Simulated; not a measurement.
# Magnetic order in a calculation of NaFeO₂

NaFeO₂, trigonal, space group R3̄m (No. 166). Collinear spins, PBEsol+U. Red arrows stand for moments up, blue ones for moments down; the arrows' direction in space is only a way to draw them. Other atoms are drawn small. Thin lines mark a cell that repeats in the calculation.

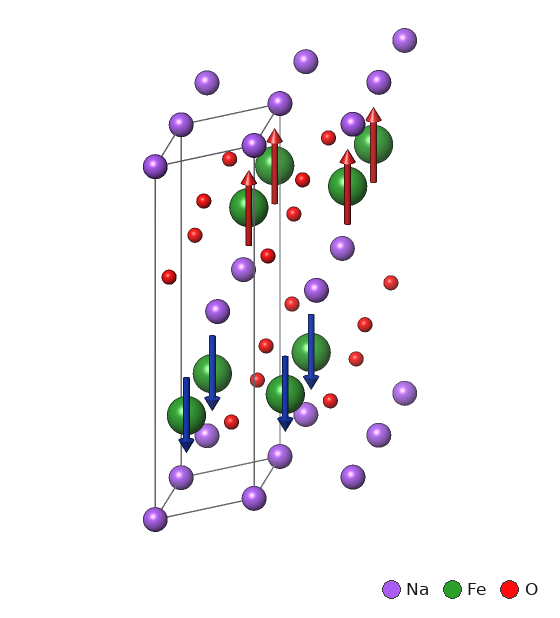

The Fe atoms carry 3.88 μB each, as the program attributes them to the atoms. Weaker moments, up to 0.30 μB on O, have no arrow. Counted once each, as many moments point up as down, so the order is antiferromagnetic; the picture shows some atoms more than once. Seen from any one Fe atom, all six Fe at 3.02 Å are parallel; all six Fe at 5.23 Å are parallel; all six Fe at 5.59 Å are antiparallel. Whether this order is the lowest in energy takes runs of other orders to tell.

Measured cost: 8.6 s on 4 threads of Arm Neoverse V2, shared host (SCF, PBEsol+U, spin-polarised, NaFeO2, 8 atoms, k-mesh 5×10×10, cutoff 420 eV).
